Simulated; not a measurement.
# EuAl4: parallel and opposed starts, part 2 of 2

Does EuAl4 prefer parallel or opposed moments?

Plane-wave spin-polarised DFT; first run at PBEsol with U = 6 eV on Eu f; each input names its own settings.

So far. Step 2 (Start 1: ferro +): The run ends ferromagnetic, with moments up to 6.93 μB. Step 3 (Order 2, typed as antiferro q=(0,0,1/2) +−): The run ends antiferromagnetic, with moments up to 6.93 μB, 0.0879 meV an atom above the first run in free energy.

In doubt: couplings from runs with rigid moments are approximate, which bears on exchange couplings and what follows from them.

### Step 4. Run 3 (antiferro q=(1/2,1/2,1/2) +−) (continued)

Level of this step: PBEsol with U = 6 eV on Eu f; plane-wave spin-polarised DFT, collinear, default PAW files, self-consistent single point.

Site moment by atom:

```
atom  site moment (μB)
 Eu1              6.93
 Eu2             -6.93
 Al3              0.00
 Al4              0.00
 Al5              0.00
 Al6              0.00
 Al7              0.00
 Al8              0.00
 Al9              0.00
Al10              0.00
```

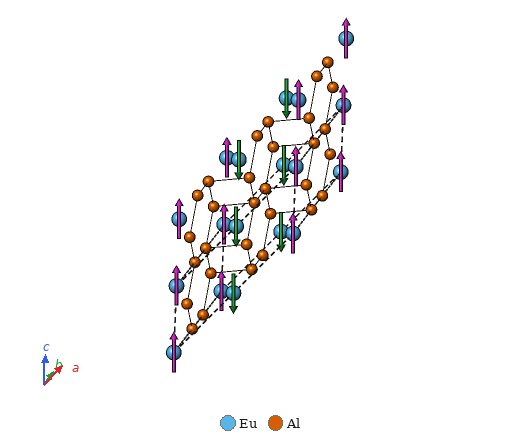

Site moment as arrows, the longest 6.93 μB. Up and down stand for the sign. Arrows give size and sign along the axis of quantisation, drawn up and down the page. The two directions have two colours. 1×1×2 cells are drawn. Some periodic images of atoms are drawn too.

The run ends antiferromagnetic, with moments up to 6.93 μB, 0.274 meV an atom below the first run in free energy.

### Step 5. Order 4, typed as antiferro q=(0,1/2,0) +−

The density is converged from the given moments; the state reached depends on that start.

This order needs a doubled cell of 10 atoms.

This run holds the same structure in another cell (a 12.762 → 6.381 Å, b 11.192 → 12.762 Å, c 4.336 → 6.381 Å, α 90.0 → 140.3°, β 70.1 → 140.3°, γ 28.7 → 57.4°).

Input file input.yaml:

```yaml
crystal:
  lattice:
    - [-2.16793605, 2.16793605, 5.59596076]
    - [4.3358721, -4.3358721, 11.19192152]
    - [2.16793605, 2.16793605, -5.59596076]
  atoms:
    - { symbol: Eu, position: [0.0, 0.0, 0.0], spin: 7.0 }
    - { symbol: Eu, position: [0.0, 0.5, 0.0], spin: -7.0 }
    - { symbol: Al, position: [0.75, 0.125, 0.5] }
    - { symbol: Al, position: [0.75, 0.625, 0.5] }
    - { symbol: Al, position: [0.25, 0.375, 0.5] }
    - { symbol: Al, position: [0.25, 0.875, 0.5] }
    - { symbol: Al, position: [0.61421814, 0.30710907, 0.0] }
    - { symbol: Al, position: [0.61421814, 0.80710907, 0.0] }
    - { symbol: Al, position: [0.38578186, 0.19289093, 0.0] }
    - { symbol: Al, position: [0.38578186, 0.69289093, 0.0] }
magnetization:
  spin_polarized: true
kpoints:
  mp_grid: { grid: [14, 7, 14] }
hamiltonian:
  xc: pbesol
  hubbard:
    sites: [{ species: Eu, l: f, u_eff: 6.0 }]
    projectors: ortho-atomic
scf:
  occupations: { method: fermi_dirac, width: 0.1 }
  lower_state_search: "off"
checkpoint:
  write: ground.run
  compress: false
  write_wavefunctions: false
  write_every: 100000
```

Launch:

```
dft run input.yaml --threads 4 --pin off --max-ram 8192MiB --backend cpu --events-out ev --progress --plain --runs-dir out
```

Numbers of over 12 decimals in the logs are rounded to 6 here.

The log of the run:

```text
[...]
Crystal: 10 atoms, lattice volume = 210.406 Å³
Basis set: ecut = 420 eV, 4115 PW (Γ), FFT grids on a1+a3, a2+2a3, a3
Bands: 46, of which v1, the nominal top of the filled ones, is band 29 counted from 1 (28 counted from 0)
Symmetry: 4 space group operations
[...]
k-points: 372 of 1372
[...]
Starting moments: Σ|m| = 14 μB on 2 of 10 sites
[...]
Free energy (F): -21527.223967 eV
[...]
Internal energy: -21527.121675 eV  (E = F + TS)
E sigma→0 (E₀):  -21527.172821 eV
Entropy (-TS):   -0.102293 eV (-10.229 meV/atom)
Fermi energy:    8.388621 eV
[...]
Occupation matrices written to <dir>
[key lines of the parts left out:]
SCF converged after 13 iterations
Magnetization: 0.0000 μB (29.0000 up, 29.0000 down)
```

Wall time 81 s (4 threads of Arm Neoverse V1, shared host); peak memory 5.2 GiB; 5.4 min of CPU time.

The run ends antiferromagnetic, with moments up to 6.93 μB, 0.507 meV an atom above the first run in free energy.

### Step 6. Energies of the orders

Lowest of the starts tried; no proof of the ground state. Ranking, by row:

```
                 typed order        final state  order kept  energy over the lowest (meV an atom)  energy (meV a magnetic atom)  largest moment (μB)  net moment (μB a cell)  atoms
antiferro q=(1/2,1/2,1/2) +-  antiferromagnetic         yes                                     0                             0                6.935                       0     10
                     ferro +      ferromagnetic         yes                                 0.274                          1.37                6.929                   7.052      5
    antiferro q=(0,0,1/2) +-  antiferromagnetic         yes                                 0.362                          1.81                6.932                       0     10
    antiferro q=(0,1/2,0) +-  antiferromagnetic         yes                                 0.781                         3.905                6.928                       0     10
```

### Step 7. Against a Heisenberg model

Couplings from a run on the lowest state (rigid moments), for some of the shells:

```
 pair  distance (Å)  mean J (meV)  range within the shell (meV)
Eu–Eu          4.34         0.242                             0
Eu–Eu          6.13         0.232                             0
Eu–Eu          6.38        0.0590                             0
Eu–Eu          8.67       -0.0250                             0
Eu–Eu          8.85       0.00507                             0
Eu–Eu          9.70       -0.0029                             0
```

With E = −Σ J e·e over ordered pairs, summed pair by pair out to 10.77 Å, the orders cost (meV a magnetic atom):

```
                 typed order  self-consistent  from the couplings
antiferro q=(1/2,1/2,1/2) +-              0.0                 0.0
                     ferro +              1.4                 0.8
    antiferro q=(0,0,1/2) +-              1.8                 2.3
    antiferro q=(0,1/2,0) +-              3.9                 3.2
```

### Step 8. What came out

```
lowest state found                : antiferromagnetic (typed antiferro q=(1/2,1/2,1/2) +−)
largest site moment in that state : 6.93 μB
net moment a cell in that state   : 0 μB
next state                        : ferromagnetic, 1.37 meV a magnetic atom higher
```

Of the runs that finished, the antiferromagnetic state from the start «antiferro q=(1/2,1/2,1/2) +−» lies lowest, with moments up to 6.93 μB, 1.4 meV a magnetic atom below the next, a ferromagnetic state. The two lowest states lie so close that the mesh, the functional or spin–orbit coupling could swap them. The moments on Eu change by no more than 1 % between the orders, so they keep their size. The couplings rank the orders as the self-consistent runs do; the largest miss is 0.695 meV, on an order at 3.91 meV.

What this leaves open: Only free energies at a smearing of 0.1 eV are compared; with states at the Fermi level the differences shift at zero width. Only the starts of this study were tried, which is no proof of the ground state: further patterns and wavevectors are not in the ranking. Computed site moments are spin alone, and a bulk measurement is set against the net moment of the parallel state; measured ones hold the orbital part as well. The cell is a computed entry of a database, at its computed volume; whether it is the phase that this substance takes at low temperature was not checked, so the results belong to this structure alone. The program's own search for lower states was off in the run that this rests on. The 4f shell is half filled, so it carries no orbital moment to first order.

Calculation against experiment:

| quantity | measured | PBEsol with U = 6 eV on Eu f |
| --- | --- | --- |
| moment (net of the parallel state, a Eu) (μB) | 7 | 7.05 (+0.7 %) |

Measured values from arxiv:1804.02076 (2018).

**Verdict.** The moment is off by +0.7 %. No cell relaxation is part of this session.

[Logs and program files are shortened in this print: banners, set-up blocks, solver, clock and traceback lines can be left out without a mark of their own.]

[Logs are printed without paths, hosts, clocks, repeated set-up lines and the standing remarks that a program may print on its own settings, such as how far it seeks lower states.]

[Hosts, paths, dates, database ids (printed as entryN), source tags and the programs' standing remarks are cut or masked in the printed files.]

[Where a cell is said to come from a database of computed structures, the database is the Materials Project.]
